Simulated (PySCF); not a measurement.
# How the numerical set-up moves the result for RbF

The method stays; parts of the set-up, such as the basis or the Hamiltonian, are changed.

The runs use PySCF 2.14.0; each script names its method and basis.

4 further runs of the same task are left out: 2 for a known fault of the program, 2 that didn't finish.

**1. The starting structure**

RbF: 2 atoms, charge 0, spin multiplicity 1.

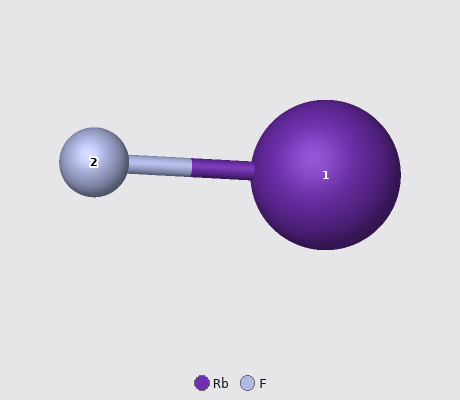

Start geometry, drawn with rubidium purple, fluorine light blue; atoms are numbered from 1 in the order of the file.

**2. Base script**

input.py

```python
from pyscf import gto, dft
from pyscf.prop.polarizability import rhf as pol

mol = gto.M(
    atom='Rb 0 0 0; F 0 0 2.488',
    basis='jorge-dzp-dkh',
    charge=0,
    spin=0,
    verbose=4,
)
mf = dft.RKS(mol, xc='bhandhlyp')
mf = mf.sfx2c1e()
mf.kernel()
print('polarizability (a.u.)')
print(pol.Polarizability(mf).polarizability().round(4))
mf.dip_moment()
print('orbital energies (hartree):', mf.mo_energy[..., max(0, mol.nelec[1]-3):mol.nelec[0]+3].round(4))
```

Command:

```console
$ python input.py
```

The log of this run is left out.

Base result: E(SCF) = -3080.697935 Eh, 9 cycles, μ = 10.03 D, α(xx, yy, zz) = 12.6, 12.6, 21.5 bohr³.

The bond length is a typed value, not an optimised one.

**3. Cc-pvdz-dk**

Run 1 changes basis set: jorge-dzp-dkh → cc-pvdz-dk.

input.py: that of step 2 with these lines changed.

```diff
@@ -5,3 +5,3 @@
     atom='Rb 0 0 0; F 0 0 2.488',
-    basis='jorge-dzp-dkh',
+    basis='cc-pvdz-dk',
     charge=0,
```

Command:

```console
$ python input.py
```

Log, cut to the lines that bear on the results:

```text
[lines on the frontier levels of each cycle are left out]
PySCF version 2.14.0

[INPUT] verbose = 4
[INPUT] num. atoms = 2
[INPUT] num. electrons = 46
[INPUT] charge = 0
[INPUT] spin (= nelec alpha-beta = 2S) = 0
[INPUT] symmetry False subgroup None
[INPUT] Mole.unit = angstrom
[INPUT] Symbol           X                Y                Z      unit          X                Y                Z       unit  Magmom
[INPUT]  1 Rb     0.000000000000   0.000000000000   0.000000000000 AA    0.000000000000   0.000000000000   0.000000000000 Bohr   0.0
[INPUT]  2 F      0.000000000000   0.000000000000   2.488000000000 AA    0.000000000000   0.000000000000   4.701638597918 Bohr   0.0

nuclear repulsion = 70.8263710757074
number of shells = 11
number of NR pGTOs = 155
number of NR cGTOs = 50
basis = cc-pvdz-dk
ecp = {}

******** <class 'pyscf.x2c.sfx2c1e.sfX2C1eRKS'> ********
method = sfX2C1eRKS
initial guess = minao
damping factor = 0
level_shift factor = 0
DIIS = <class 'pyscf.scf.diis.CDIIS'>
diis_start_cycle = 1
diis_space = 8
diis_damp = 0
SCF conv_tol = 1e-09
SCF conv_tol_grad = None
SCF max_cycles = 50
direct_scf = True
direct_scf_tol = 1e-13
XC library pyscf.dft.libxc version 7.0.0
    S. Lehtola, C. Steigemann, M. J.T. Oliveira, and M. A.L. Marques.,  SoftwareX 7, 1–5 (2018)
XC functionals = bhandhlyp
    A. D. Becke.,  J. Chem. Phys. 98, 1372 (1993)
    Defined through Gaussian implementation.
radial grids:
    Treutler-Ahlrichs [JCP 102, 346 (1995); DOI:10.1063/1.469408] (M4) radial grids

becke partition: Becke, JCP 88, 2547 (1988); DOI:10.1063/1.454033
pruning grids: <function nwchem_prune>
grids dens level: 3
symmetrized grids: False
atomic radii adjust function: <function treutler_atomic_radii_adjust>
small_rho_cutoff = 0

******** <class 'pyscf.x2c.sfx2c1e.SpinFreeX2CHelper'> ********
approx = 1e
xuncontract = 1
Set gradient conv threshold to 3.16228e-05
Initial guess from minao.
tot grids = 36176
init E= -3080.59342710794
cycle= 1 E= -3080.75061098006  delta_E= -0.157  |g|= 0.807  |ddm|= 1.22
cycle= 2 E= -3078.54311601787  delta_E= 2.21  |g|= 2.97  |ddm|= 5.81
cycle= 3 E= -3080.86977576383  delta_E= -2.33  |g|= 0.103  |ddm|= 5.15
cycle= 4 E= -3080.87511521006  delta_E= -0.00534  |g|= 0.0118  |ddm|= 0.699
cycle= 5 E= -3080.87517176135  delta_E= -5.66e-05  |g|= 0.00256  |ddm|= 0.0578
cycle= 6 E= -3080.87517508511  delta_E= -3.32e-06  |g|= 0.000487  |ddm|= 0.0142
cycle= 7 E= -3080.87517522552  delta_E= -1.4e-07  |g|= 0.000157  |ddm|= 0.00357
cycle= 8 E= -3080.87517523324  delta_E= -7.72e-09  |g|= 6.42e-06  |ddm|= 0.000694
cycle= 9 E= -3080.8751752333  delta_E= -6.55e-11  |g|= 2.6e-06  |ddm|= 7.67e-05
Extra cycle  E= -3080.87517523331  delta_E= -1.36e-12  |g|= 3.43e-06  |ddm|= 1.29e-05
converged SCF energy = -3080.87517523331
polarizability (a.u.)
Isotropic polarizability 19.6101201806
Polarizability anisotropy 12.0328367602
[[15.5992 -0.     -0.    ]
 [-0.     15.5992  0.    ]
 [-0.      0.     27.632 ]]
Dipole moment(X, Y, Z, Debye):  0.00000,  0.00000, -9.56491
orbital energies (hartree): [-0.258  -0.2545 -0.2545 -0.037   0.0022  0.0022]
```

It took 5.2 s on 1 thread, shared host.

Outcome: E(SCF) = -3080.875175 Eh (-4.8229 eV from the base), 9 cycles, μ = 9.56 D, α(xx, yy, zz) = 15.6, 15.6, 27.6 bohr³.

**4. Def2-svp (core potential on, X2C off)**

Run 2 changes basis set: jorge-dzp-dkh → def2-svp; core potential: off → on; spin-free X2C: on → off. The core potential changes with it: totals don't compare.

input.py: that of step 2 with these lines changed.

```diff
@@ -5,3 +5,4 @@
     atom='Rb 0 0 0; F 0 0 2.488',
-    basis='jorge-dzp-dkh',
+    basis='def2-svp',
+    ecp={'Rb': 'def2-svp'},
     charge=0,
@@ -11,3 +12,2 @@
 mf = dft.RKS(mol, xc='bhandhlyp')
-mf = mf.sfx2c1e()
 mf.kernel()
```

Command:

```console
$ python input.py
```

Log, cut to the lines that bear on the results:

```text
[lines on the frontier levels of each cycle are left out]
[... 4 set-up lines left out, the same as in an earlier log ...]
[INPUT] num. electrons = 18
[... 8 set-up lines left out, the same as in an earlier log ...]
nuclear repulsion = 17.2280362076045
number of shells = 16
number of NR pGTOs = 59
number of NR cGTOs = 38
basis = def2-svp
ecp = {'Rb': 'def2-svp'}
[... 1 set-up line left out, the same as in an earlier log ...]
******** <class 'pyscf.dft.rks.RKS'> ********
method = RKS
[... 29 set-up lines left out, the same as in an earlier log ...]
init E= -120.652275670615
cycle= 1 E= -123.673320494641  delta_E= -3.02  |g|= 0.817  |ddm|= 1.44
cycle= 2 E= -122.073786406685  delta_E=  1.6  |g|= 2.68  |ddm|= 2.32
cycle= 3 E= -123.794789479296  delta_E= -1.72  |g|= 0.108  |ddm|= 2.04
cycle= 4 E= -123.799233115588  delta_E= -0.00444  |g|= 0.0154  |ddm|= 0.195
cycle= 5 E= -123.799309314251  delta_E= -7.62e-05  |g|= 0.00343  |ddm|= 0.0245
cycle= 6 E= -123.799313465263  delta_E= -4.15e-06  |g|= 0.000451  |ddm|= 0.00585
cycle= 7 E= -123.799313661636  delta_E= -1.96e-07  |g|= 0.000161  |ddm|= 0.00168
cycle= 8 E= -123.799313678679  delta_E= -1.7e-08  |g|= 4.06e-05  |ddm|= 0.000503
cycle= 9 E= -123.799313680197  delta_E= -1.52e-09  |g|= 2.8e-06  |ddm|= 0.00018
cycle= 10 E= -123.799313680204  delta_E= -7.59e-12  |g|= 7.52e-07  |ddm|= 9.61e-06
Extra cycle  E= -123.799313680204  delta_E= -3.41e-13  |g|= 2.23e-07  |ddm|= 1.86e-06
converged SCF energy = -123.799313680204
polarizability (a.u.)
Isotropic polarizability 19.3068842857
Polarizability anisotropy 3.02534691535
[[18.2984 -0.      0.    ]
 [-0.     18.2984  0.    ]
 [ 0.      0.     21.3238]]
Dipole moment(X, Y, Z, Debye):  0.00000,  0.00000, -9.64816
orbital energies (hartree): [-0.2563 -0.2522 -0.2522 -0.036   0.0073  0.0073]
```

Wall time 2.7 s (1 thread, shared host).

Result: E(SCF) = -123.799314 Eh, 10 cycles, μ = 9.65 D, α(xx, yy, zz) = 18.3, 18.3, 21.3 bohr³.

**5. Spin-free X2C off**

Run 3 changes spin-free X2C: on → off.

input.py: that of step 2 with these lines changed.

```diff
@@ -11,3 +11,2 @@
 mf = dft.RKS(mol, xc='bhandhlyp')
-mf = mf.sfx2c1e()
 mf.kernel()
```

Command:

```console
$ python input.py
```

Log, cut to the lines that bear on the results:

```text
[lines on the frontier levels of each cycle are left out]
[... 14 set-up lines left out, the same as in an earlier log ...]
number of shells = 23
number of NR pGTOs = 123
number of NR cGTOs = 51
basis = jorge-dzp-dkh
[... 33 set-up lines left out, the same as in an earlier log ...]
init E= -3011.31534112167
cycle= 1 E= -3026.61625363258  delta_E= -15.3  |g|= 1.66  |ddm|= 1.56
cycle= 2 E= -3024.64127069277  delta_E= 1.97  |g|= 2.97  |ddm|= 2.64
cycle= 3 E= -3026.67696226539  delta_E= -2.04  |g|= 0.624  |ddm|= 2.53
cycle= 4 E= -3026.74927326268  delta_E= -0.0723  |g|= 0.053  |ddm|= 0.494
cycle= 5 E= -3026.75006344777  delta_E= -0.00079  |g|= 0.0141  |ddm|= 0.143
cycle= 6 E= -3026.75011249485  delta_E= -4.9e-05  |g|= 0.00436  |ddm|= 0.0208
cycle= 7 E= -3026.7501162911  delta_E= -3.8e-06  |g|= 0.000348  |ddm|= 0.00451
cycle= 8 E= -3026.75011633023  delta_E= -3.91e-08  |g|= 3.36e-05  |ddm|= 0.000789
cycle= 9 E= -3026.75011633101  delta_E= -7.87e-10  |g|= 7.43e-06  |ddm|= 0.000101
Extra cycle  E= -3026.75011633104  delta_E= -3.09e-11  |g|= 4.24e-06  |ddm|= 2.12e-05
converged SCF energy = -3026.75011633104
polarizability (a.u.)
Isotropic polarizability 15.1077170218
Polarizability anisotropy 8.26447440422
[[12.3529  0.      0.    ]
 [ 0.     12.3529  0.    ]
 [ 0.      0.     20.6174]]
Dipole moment(X, Y, Z, Debye):  0.00000, -0.00000, -10.05778
orbital energies (hartree): [-0.2502 -0.2474 -0.2474 -0.0346  0.0085  0.0085]
```

Run time: 4.2 s. Hardware: 1 thread, shared host.

The spin-free X2C (off) was meant as a poor choice, so the numbers below may not describe RbF as the base run means it. This run: E(SCF) = -3026.750116 Eh, 9 cycles, μ = 10.06 D, α(xx, yy, zz) = 12.4, 12.4, 20.6 bohr³.

No relativity is included for the heavy element.

**6. Sbkjc (core potential on, X2C off)**

Run 4 changes basis set: jorge-dzp-dkh → sbkjc; core potential: off → on; spin-free X2C: on → off. The core potential changes with it: totals don't compare.

input.py: that of step 2 with these lines changed.

```diff
@@ -5,3 +5,4 @@
     atom='Rb 0 0 0; F 0 0 2.488',
-    basis='jorge-dzp-dkh',
+    basis='sbkjc',
+    ecp={'Rb': 'sbkjc', 'F': 'sbkjc'},
     charge=0,
@@ -11,3 +12,2 @@
 mf = dft.RKS(mol, xc='bhandhlyp')
-mf = mf.sfx2c1e()
 mf.kernel()
```

Command:

```console
$ python input.py
```

Log, cut to the lines that bear on the results:

```text
[lines on the frontier levels of each cycle are left out]
[... 4 set-up lines left out, the same as in an earlier log ...]
[INPUT] num. electrons = 8
[... 8 set-up lines left out, the same as in an earlier log ...]
nuclear repulsion = 1.48884263522508
number of shells = 8
number of NR pGTOs = 32
number of NR cGTOs = 16
basis = sbkjc
ecp = {'Rb': 'sbkjc', 'F': 'sbkjc'}
[... 32 set-up lines left out, the same as in an earlier log ...]
init E= -23.0724200260993
cycle= 1 E= -23.9214869347818  delta_E= -0.849  |g|= 1.45  |ddm|= 2.96
cycle= 2 E= -23.974431030545  delta_E= -0.0529  |g|= 1.28  |ddm|= 1.81
cycle= 3 E= -24.3318685491516  delta_E= -0.357  |g|= 0.0374  |ddm|= 0.945
cycle= 4 E= -24.3322379767132  delta_E= -0.000369  |g|= 0.0047  |ddm|= 0.0392
cycle= 5 E= -24.3322576865589  delta_E= -1.97e-05  |g|= 0.000872  |ddm|= 0.0137
cycle= 6 E= -24.3322581572316  delta_E= -4.71e-07  |g|= 5.79e-05  |ddm|= 0.00207
cycle= 7 E= -24.3322581580897  delta_E= -8.58e-10  |g|= 2.72e-06  |ddm|= 9.5e-05
Extra cycle  E= -24.3322581581068  delta_E= -1.71e-11  |g|= 9.04e-07  |ddm|= 9.77e-06
converged SCF energy = -24.3322581581068
polarizability (a.u.)
Isotropic polarizability 7.6811321396
Polarizability anisotropy 6.94915960985
[[ 5.3647 -0.     -0.    ]
 [-0.      5.3647  0.    ]
 [-0.      0.     12.3139]]
Dipole moment(X, Y, Z, Debye):  0.00000,  0.00000, -11.44972
orbital energies (hartree): [-0.2353 -0.2278 -0.2278 -0.0282  0.0141  0.0141]
```

It took 1.3 s on 1 thread, shared host.

This run: E(SCF) = -24.332258 Eh, 7 cycles, μ = 11.45 D, α(xx, yy, zz) = 5.4, 5.4, 12.3 bohr³.

**7. Jorge-dzp (X2C off)**

Run 5 changes basis set: jorge-dzp-dkh → jorge-dzp; spin-free X2C: on → off.

input.py: that of step 2 with these lines changed.

```diff
@@ -5,3 +5,3 @@
     atom='Rb 0 0 0; F 0 0 2.488',
-    basis='jorge-dzp-dkh',
+    basis='jorge-dzp',
     charge=0,
@@ -11,3 +11,2 @@
 mf = dft.RKS(mol, xc='bhandhlyp')
-mf = mf.sfx2c1e()
 mf.kernel()
```

Command:

```console
$ python input.py
```

Log, cut to the lines that bear on the results:

```text
[lines on the frontier levels of each cycle are left out]
[... 17 set-up lines left out, the same as in an earlier log ...]
basis = jorge-dzp
[... 33 set-up lines left out, the same as in an earlier log ...]
init E= -3034.69264003661
cycle= 1 E= -3039.59470891318  delta_E= -4.9  |g|=  1.3  |ddm|= 1.63
cycle= 2 E= -3037.62945761783  delta_E= 1.97  |g|= 2.97  |ddm|= 2.68
cycle= 3 E= -3039.6982057396  delta_E= -2.07  |g|= 0.363  |ddm|= 2.49
cycle= 4 E= -3039.72385744146  delta_E= -0.0257  |g|= 0.0413  |ddm|= 0.365
cycle= 5 E= -3039.7241772514  delta_E= -0.00032  |g|= 0.00888  |ddm|= 0.0852
cycle= 6 E= -3039.72419503914  delta_E= -1.78e-05  |g|= 0.00232  |ddm|= 0.0125
cycle= 7 E= -3039.72419615216  delta_E= -1.11e-06  |g|= 0.000192  |ddm|= 0.00253
cycle= 8 E= -3039.72419616777  delta_E= -1.56e-08  |g|= 2.31e-05  |ddm|= 0.000529
cycle= 9 E= -3039.72419616826  delta_E= -4.94e-10  |g|= 5.22e-06  |ddm|= 7.82e-05
Extra cycle  E= -3039.7241961683  delta_E= -3.91e-11  |g|= 1.57e-06  |ddm|= 1.74e-05
converged SCF energy = -3039.7241961683
polarizability (a.u.)
Isotropic polarizability 15.2566418415
Polarizability anisotropy 8.52040640002
[[12.4165  0.     -0.    ]
 [ 0.     12.4165  0.    ]
 [-0.      0.     20.9369]]
Dipole moment(X, Y, Z, Debye): -0.00000,  0.00000, -10.03478
orbital energies (hartree): [-0.2511 -0.2482 -0.2482 -0.0356  0.0085  0.0085]
```

Run time: 4.4 s. Hardware: 1 thread, shared host.

Outcome: E(SCF) = -3039.724196 Eh, 9 cycles, μ = 10.03 D, α(xx, yy, zz) = 12.4, 12.4, 20.9 bohr³.

No relativity is included for the heavy element.

**8. Crenbl (core potential on, X2C off)**

Run 6 changes basis set: jorge-dzp-dkh → crenbl; core potential: off → on; spin-free X2C: on → off. The core potential changes with it: totals don't compare.

input.py: that of step 2 with these lines changed.

```diff
@@ -5,3 +5,4 @@
     atom='Rb 0 0 0; F 0 0 2.488',
-    basis='jorge-dzp-dkh',
+    basis='crenbl',
+    ecp={'Rb': 'crenbl', 'F': 'crenbl'},
     charge=0,
@@ -11,3 +12,2 @@
 mf = dft.RKS(mol, xc='bhandhlyp')
-mf = mf.sfx2c1e()
 mf.kernel()
```

Command:

```console
$ python input.py
```

Log, cut to the lines that bear on the results:

```text
[lines on the frontier levels of each cycle are left out]
[... 4 set-up lines left out, the same as in an earlier log ...]
[INPUT] num. electrons = 16
[... 8 set-up lines left out, the same as in an earlier log ...]
nuclear repulsion = 13.3995837170257
number of shells = 18
number of NR pGTOs = 36
number of NR cGTOs = 36
basis = crenbl
ecp = {'Rb': 'crenbl', 'F': 'crenbl'}
[... 32 set-up lines left out, the same as in an earlier log ...]
init E= -33.5423144306349
cycle= 1 E= -48.0563586128668  delta_E= -14.5  |g|= 0.991  |ddm|= 13.2
cycle= 2 E= -45.5824370090977  delta_E= 2.47  |g|= 3.24  |ddm|= 2.99
cycle= 3 E= -48.1982492756293  delta_E= -2.62  |g|= 0.147  |ddm|= 2.28
cycle= 4 E= -48.2043903816267  delta_E= -0.00614  |g|= 0.044  |ddm|= 0.557
cycle= 5 E= -48.2047052990058  delta_E= -0.000315  |g|= 0.00709  |ddm|= 0.106
cycle= 6 E= -48.2047154558323  delta_E= -1.02e-05  |g|= 0.000772  |ddm|= 0.0174
cycle= 7 E= -48.2047157123276  delta_E= -2.56e-07  |g|= 9.57e-05  |ddm|= 0.00228
cycle= 8 E= -48.204715726819  delta_E= -1.45e-08  |g|= 2.03e-05  |ddm|= 0.00064
cycle= 9 E= -48.2047157272756  delta_E= -4.57e-10  |g|= 1.92e-06  |ddm|= 8.72e-05
Extra cycle  E= -48.2047157272781  delta_E= -2.5e-12  |g|= 1.62e-06  |ddm|= 6.06e-06
converged SCF energy = -48.2047157272781
polarizability (a.u.)
Isotropic polarizability 12.9434418821
Polarizability anisotropy 12.0185568723
[[ 8.9373  0.      0.    ]
 [ 0.      8.9373 -0.    ]
 [ 0.     -0.     20.9558]]
Dipole moment(X, Y, Z, Debye):  0.00000, -0.00000, -10.71386
orbital energies (hartree): [-0.235  -0.2332 -0.2332 -0.0426  0.0084  0.0084]
```

It took 2.5 s on 1 thread, shared host.

Outcome: E(SCF) = -48.204716 Eh, 9 cycles, μ = 10.71 D, α(xx, yy, zz) = 8.9, 8.9, 21.0 bohr³.

**9. Side by side**

| run | E(SCF) (hartree) | from base (eV) | cycles | gap (eV) | SCF dipole (D) | functions |
| --- | --- | --- | --- | --- | --- | --- |
| base | -3080.697935 | 0 | 9 | 5.74 | 10.03 | 51 |
| cc-pvdz-dk | -3080.875175 | -4.8229 | 9 | 5.92 | 9.56 | 50 |
| def2-svp (core potential on, X2C off) | -123.799314 | not comparable | 10 | 5.88 | 9.65 | 38 |
| spin-free X2C off (poor choice) | -3026.750116 | not comparable | 9 | 5.79 | 10.06 | 51 |
| sbkjc (core potential on, X2C off) | -24.332258 | not comparable | 7 | 5.43 | 11.45 | 16 |
| jorge-dzp (X2C off) | -3039.724196 | not comparable | 9 | 5.79 | 10.03 | 51 |
| crenbl (core potential on, X2C off) | -48.204716 | not comparable | 9 | 5.19 | 10.71 | 36 |

Wall time on 1 thread, shared host, start-up included: base 4.4 s; cc-pvdz-dk 5.2 s; def2-svp (core potential on, X2C off) 2.7 s; spin-free X2C off (poor choice) 4.2 s; sbkjc (core potential on, X2C off) 1.3 s; jorge-dzp (X2C off) 4.4 s; crenbl (core potential on, X2C off) 2.5 s.

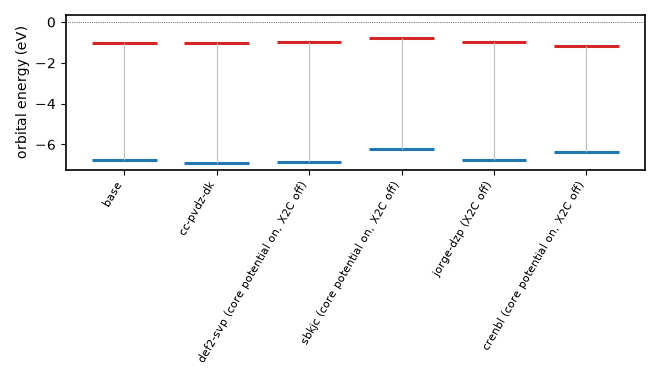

Highest filled (blue) and lowest empty (red) level of each run. Unsound runs are left out.

**Reading.** cc-pvdz-dk (50 functions) gives an energy 4.82 eV lower than jorge-dzp-dkh (51); size alone doesn't order basis sets of different families. Rows marked «poor choice» come from settings spoiled on purpose.
